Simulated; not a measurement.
**Run report: AlAs, single-point calculation**

AlAs (F-43m, 2 atoms in the cell), computed with DFT, PBEsol, all-electron LAPW, Dirac equation with spin-orbit coupling; levels and slopes on a fine mesh.

The structure derives from an entry of the Crystallography Open Database. Figures and captions count atoms from 1; the log counts them from 0 in places.

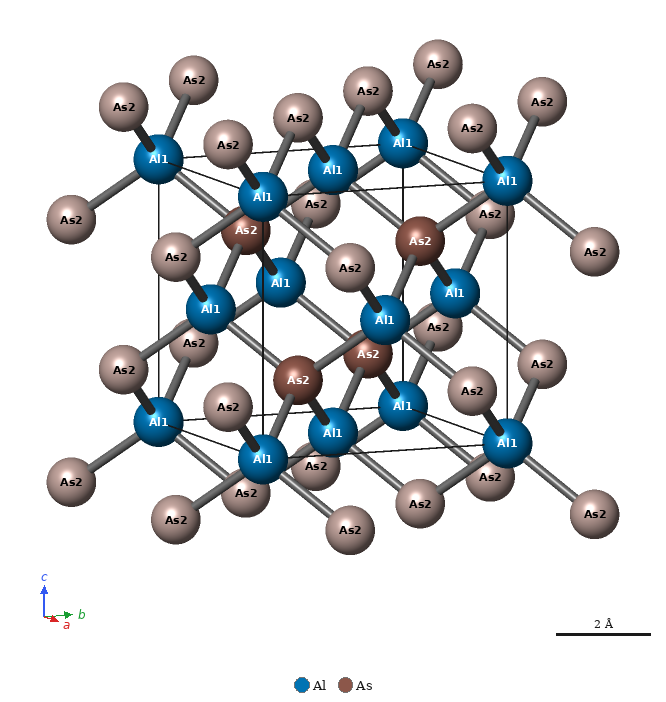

**Figure 1.** The structure (ball-and-stick view of the cell 4 times as large as that of the calculation, set on its symmetry axes, seen slightly off an axis; neighbours outside the cell are drawn fainter; atoms are numbered from 1 in the order of the input). Near neighbours in the crystal (not all of them lie inside the picture): Al has 4 As at 2.46 Å; As has 4 Al at 2.46 Å.

Key numbers

| quantity | value |
| --- | --- |
| outcome | converged |
| space group (tolerance 0.01 Å) | F-43m (216) |
| electrons in bands (core shells apart) | 34 |
| free energy | −68079.6062 eV |
| Fermi energy | 7.280 eV |
| gap on the k-point mesh | 1.24 eV |
| net moment of the cell | 0.00 μB |
| integrated absolute moment | 0.00 μB |
| pressure | −0.02 GPa |
| largest force (length of the vector) | under 0.001 eV/Å |
| hardware | 2 threads of Arm Neoverse V1, 24 GiB of memory available, shared host |
| wall time | 57 s (CPU time 1.9 min) |
| peak memory | 0.44 GiB |

Input file
```yaml
crystal:
  lattice:
    - [2.83732692713, 2.83732692713, 0.0]
    - [-2.83732692713, 2.83732692713, 0.0]
    - [0.0, 2.83732692713, 2.83732692713]
  atoms:
    - { symbol: Al, position: [0.0, 0.0, 0.0] }
    - { symbol: As, position: [0.75, 0.25, 0.5] }
kpoints:
  mp_grid: { grid: [8, 8, 8] }
scf:
  occupations: { method: fixed }
hamiltonian:
  xc: pbesol
  pseudopotentials: { kind: all_electron, lapw: { basis_error: 0.001 } }
magnetization:
  noncollinear: true
  spin_orbit: true
output:
  forces: true
  stress: true
  eigenvalues: true
  eigenstates:
    nscf_kmesh: { grid: [12, 12, 12] }
    de_dk: true
    e_range: [-9, 11.34394962879]
checkpoint:
  write: ck
  write_wavefunctions: false
```

Launch command:
```bash
dft run input.yaml --threads 2 --pin off --max-ram 5120MiB --backend cpu --events-out ev --progress --plain --runs-dir out
```

Log
```
LAPW: plane waves up to 8.196 Å⁻¹, error target 1.0e-3 eV per atom; Dirac's equation on spinors; Al in spheres of 1.143 Å, 11 of its electrons in bands; As in spheres of 1.314 Å, 23 of its electrons in bands (how accurate: hamiltonian.pseudopotentials.lapw.basis_error, Limitations)
Engine: dft, aarch64-unknown-linux-gnu
Pseudopotentials: kind: all_electron
Pseudopotential: Al, LAPW, valence charge 11, lapw/all_electron/dirac/gaussian/Al, Dirac's equation, gaussian nucleus
Pseudopotential: As, LAPW, valence charge 23, lapw/all_electron/dirac/gaussian/As, Dirac's equation, gaussian nucleus
Functional definition: PBEsol
  exchange = pbesol_x
  correlation = pbesol_c
davidson cushion auto → on  (no smearing: the cushion is to keep the highest requested band from converging to the state above it; pin scf.eigensolver.cushion to override)
non-collinear run that drives no moment, with spin-orbit: no starting moment large enough to seed its density (crystal.atoms[].spin), no starting occupations that ask for one, no magnetisation constraint and no magnetic field, so the semilocal B_xc is pinned to zero
Crystal: 2 atoms, lattice volume = 45.683 Å³
Basis set: ecut = 255.9492392580462 eV, 411 PW (Γ), exchange–correlation at level 2
Bands: 42, of which v1, the nominal top of the filled ones, is band 34 counted from 1 (33 counted from 0)
Symmetry: 24 space group operations + 24 with time reversal
Magnetic group: BNS 216.75 (UNI 1577), of the structure as read, at distance tolerance 3.6e-5 Å
k-points: 29 of 512 (time reversal used)
Non-local potential: Al, projectors of the file, none
Non-local potential: As, projectors of the file, none
Initial density: superposition of atomic densities (chi_scale 0.1, normalization cell, long waves kept (reshape's long-wave potential 0.00 eV rms))
Initial wavefunctions: plane waves of lowest kinetic energy (no species holds an atomic orbital)
Functional: x = pbesol(κ = 0.804, μ = 0.12345679012345678), c = pbesol(β = 0.046)
iter 1 solved again at ethr=2.44e-3 eV; its pass at ethr=1.00e-1 eV (dr2=8.30e-1 eV) is discarded
SCF iter   1: F=—  HF=-68079.846370 eV  |F-HF|=—  |Δ(HF+E_count)|=         —  Δρ=3.51e-2  dr2=8.31e-1  dr2_m=0.00e0 (ungated)  ethr=2.44e-3  |M|=0.00e0 ∫|m|=0.00e0 μB  β_m=0.30  ⟨swp⟩=2.0  Hψ=7939  notcnv=0
preconditioner: auto → none  [insulator: Δε(μ)=1.785 eV  Ē_g=10.104 eV  n_scr=14 (ndim 8)  ℏωp=15.5 eV  f_vac=0.014  ε∞_Penn≈3.4]
SCF iter   2: F=—  HF=-68079.664782 eV  |F-HF|=—  |Δ(HF+E_count)|=   1.82e-1  Δρ=2.08e-2  dr2=2.47e-1  dr2_m=0.00e0 (ungated)  ethr=2.44e-3  |M|=0.00e0 ∫|m|=0.00e0 μB  β_m=0.46  ⟨swp⟩=2.0  Hψ=3633  notcnv=0
iter 3 solved again at ethr=2.83e-5 eV; its pass at ethr=7.28e-4 eV (dr2=9.61e-3 eV) is discarded
SCF iter   3: F=—  HF=-68079.607431 eV  |F-HF|=—  |Δ(HF+E_count)|=   5.74e-2  Δρ=4.83e-3  dr2=9.59e-3  dr2_m=0.00e0 (ungated)  ethr=2.83e-5  |M|=0.00e0 ∫|m|=0.00e0 μB  β_m=0.53  ⟨swp⟩=2.0  Hψ=6315  notcnv=0
SCF iter   4: F=—  HF=-68079.606206 eV  |F-HF|=—  |Δ(HF+E_count)|=         —  Δρ=7.32e-4  dr2=1.28e-4  dr2_m=0.00e0 (ungated)  ethr=2.82e-5  |M|=0.00e0 ∫|m|=0.00e0 μB  β_m=0.53  ⟨swp⟩=2.0  Hψ=3621  notcnv=0
the basis was enlarged: its passes take 1.6 MiB over the memory plan, 2 of 2 planned eigensolver slots
SCF iter   5: F=—  HF=-68079.606150 eV  |F-HF|=—  |Δ(HF+E_count)|=   5.63e-5  Δρ=1.78e-4  dr2=1.13e-5  dr2_m=0.00e0 (ungated)  ethr=3.77e-7  |M|=0.00e0 ∫|m|=0.00e0 μB  β_m=0.65  ⟨swp⟩=3.0  Hψ=3921  notcnv=0
SCF iter   6: F=—  HF=-68079.606155 eV  |F-HF|=—  |Δ(HF+E_count)|=   5.43e-6  Δρ=1.83e-5  dr2=8.59e-8  dr2_m=0.00e0 (ungated)  ethr=3.32e-8  |M|=0.00e0 ∫|m|=0.00e0 μB  β_m=0.69  ⟨swp⟩=3.0  Hψ=3983  notcnv=0
SCF iter   7: F=—  HF=-68079.606155 eV  |F-HF|=—  |Δ(HF+E_count)|=   1.32e-7  Δρ=4.08e-6  dr2=5.63e-9  dr2_m=0.00e0 (ungated)  ethr=2.53e-10  |M|=0.00e0 ∫|m|=0.00e0 μB  β_m=0.79  ⟨swp⟩=3.4  Hψ=4087  notcnv=0
SCF iter   8: F=—  HF=-68079.606155 eV  |F-HF|=—  |Δ(HF+E_count)|=   9.11e-9  Δρ=3.55e-7  dr2=6.12e-11  dr2_m=0.00e0 (ungated)  ethr=1.65e-11  |M|=0.00e0 ∫|m|=0.00e0 μB  β_m=0.82  ⟨swp⟩=3.3  Hψ=4104  notcnv=0
SCF iter   9: F=-68079.606155 eV  HF=-68079.606155 eV  |F-HF|=5.82e-11  |Δ(HF+E_count)|=  1.46e-11  Δρ=4.99e-8  dr2=1.37e-12  dr2_m=0.00e0 (ungated)  ethr=5.05e-12 (applied; sched 1.00e-12)  |M|=0.00e0 ∫|m|=0.00e0 μB  ⟨swp⟩=2.1  Hψ=3628  notcnv=0
SCF 1 converged in 9 iterations: F = -68079.606155 eV  dr2 = 1.37e-12
```

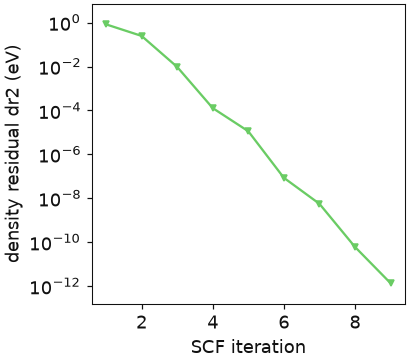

**Figure 2.** Convergence of the self-consistent field: density residual dr2 against the SCF iteration. The residual falls at every step.

```
NSCF: frozen V_eff on 72 k-points
SCF converged after 9 iterations
Magnetization: |M| = 0.0000 μB,  M = (+0.0000, +0.0000, +0.0000) μB
Absolute magnetization: 0.0000 μB (∫|m|)
  site 0: m = (+0.0000, +0.0000, +0.0000) μB, |m| = 0.0000 μB  (R = 1.14 Å)
  site 1: m = (+0.0000, +0.0000, +0.0000) μB, |m| = 0.0000 μB  (R = 1.31 Å)
Free energy (F): -68079.606155 eV
Harris-Foulkes:  -68079.606155 eV  (|F-HF|=5.82e-11)
Internal energy: -68079.606155 eV  (E = F + TS)
E sigma→0 (E₀):  -68079.606155 eV
Fermi energy:    7.279962 eV
--- Per-component energies (eV) ---
  E_band       = -1857.665820
  E_kinetic    = 69470.429036
  E_xc         = -2732.237851
  E_electrostatic = -134817.797340  (all electrons and nuclei)
  E_smearing   = -0.000000  (= −TS)
  E_closure    = 0.000000  (closes the sum)
  E_atoms      = -68069.533213  (free atoms, spherical and without spin; not in F)
  Σ components = -68079.606155   (vs F -68079.606155, Δ=0.00e0)
  Basis errors (estimates in eV, not in F): energy 4.4e-4 per atom: plane waves 4.0e-4 (2.4e-4 summed), levels above the bands 0.0e0, relativity 1.4e-8, radial functions 4.2e-5, core shells 5.2e-11; eigenvalues (radial functions only) 1.6e-6; not estimated: angular momenta, meshes, grids; target (lapw.basis_error) 1.0e-3; muffin-tin radii Al 1.143 Å, As 1.314 Å
--- Forces (eV/Å), atoms counted from 1 ---
  atom   1  Al     0.00000000    -0.00000000    -0.00000000
  atom   2  As    -0.00000000    -0.00000000    -0.00000000
  max |Σ_I F_I| component: 7.95e-18 eV/Å
--- Stress (GPa, compression-positive) ---
       -0.018775      -0.000000      -0.000000
       -0.000000      -0.018775       0.000000
       -0.000000       0.000000      -0.018775
  P = ⅓ Tr σ = -0.0188 GPa (-0.188 kbar)
--- Band table (eV; the first three rows and the last of 29) ---
  k-point 0: bands = ["-176.3821", "-176.3821", "-123.3618", "-123.3618", "-118.3385", "-118.3385", "-118.3385", "-118.3385", "-95.3464", "-95.3464", "-57.3199", "-57.3199", "-56.8801", "-56.8801", "-56.8801", "-56.8801", "-27.6476", "-27.6476", "-27.6476", "-27.6476", "-26.9248", "-26.9248", "-26.9182", "-26.9182", "-26.9182", "-26.9182", "-4.6673", "-4.6673", "6.9783", "6.9783", "7.2800", "7.2800", "7.2800", "7.2800", "9.0891", "9.0891", "11.4185", "11.4185", "11.4512", "11.4512", "11.4512", "11.4512"]
  k-point 1: bands = ["-176.3821", "-176.3821", "-123.3618", "-123.3618", "-118.3385", "-118.3385", "-118.3385", "-118.3385", "-95.3464", "-95.3464", "-57.3199", "-57.3199", "-56.8802", "-56.8802", "-56.8801", "-56.8801", "-27.6475", "-27.6475", "-27.6474", "-27.6474", "-26.9246", "-26.9246", "-26.9182", "-26.9182", "-26.9181", "-26.9181", "-4.4647", "-4.4647", "5.7655", "5.7655", "6.6067", "6.6067", "6.7686", "6.7686", "10.5333", "10.5333", "10.7780", "10.7780", "12.2326", "12.2326", "12.2580", "12.2580"]
  k-point 2: bands = ["-176.3821", "-176.3821", "-123.3618", "-123.3618", "-118.3385", "-118.3385", "-118.3385", "-118.3385", "-95.3464", "-95.3464", "-57.3199", "-57.3199", "-56.8802", "-56.8802", "-56.8802", "-56.8802", "-27.6474", "-27.6474", "-27.6471", "-27.6471", "-26.9243", "-26.9243", "-26.9180", "-26.9180", "-26.9179", "-26.9179", "-3.8976", "-3.8976", "3.9553", "3.9553", "5.7722", "5.7722", "5.9140", "5.9140", "9.6980", "9.6980", "10.8688", "10.8688", "13.9339", "13.9339", "13.9992", "13.9992"]
  k-point 28: bands = ["-176.3821", "-176.3821", "-123.3618", "-123.3618", "-118.3385", "-118.3385", "-118.3385", "-118.3385", "-95.3464", "-95.3464", "-57.3200", "-57.3200", "-56.8803", "-56.8802", "-56.8802", "-56.8802", "-27.6472", "-27.6469", "-27.6469", "-27.6468", "-26.9240", "-26.9237", "-26.9178", "-26.9178", "-26.9177", "-26.9176", "-2.6901", "-2.6883", "2.0804", "2.1529", "3.9293", "4.0566", "4.3569", "4.3617", "11.4139", "11.4157", "12.7112", "12.8004", "12.8125", "12.8248", "13.1598", "13.1610"]
--- Fermi surface from the table of eigenstates not read: on its mesh, or on one of the eight of every second point, the electrons fill whole bands (an insulator's do; a metal wants a denser output.eigenstates.nscf_kmesh) ---
```
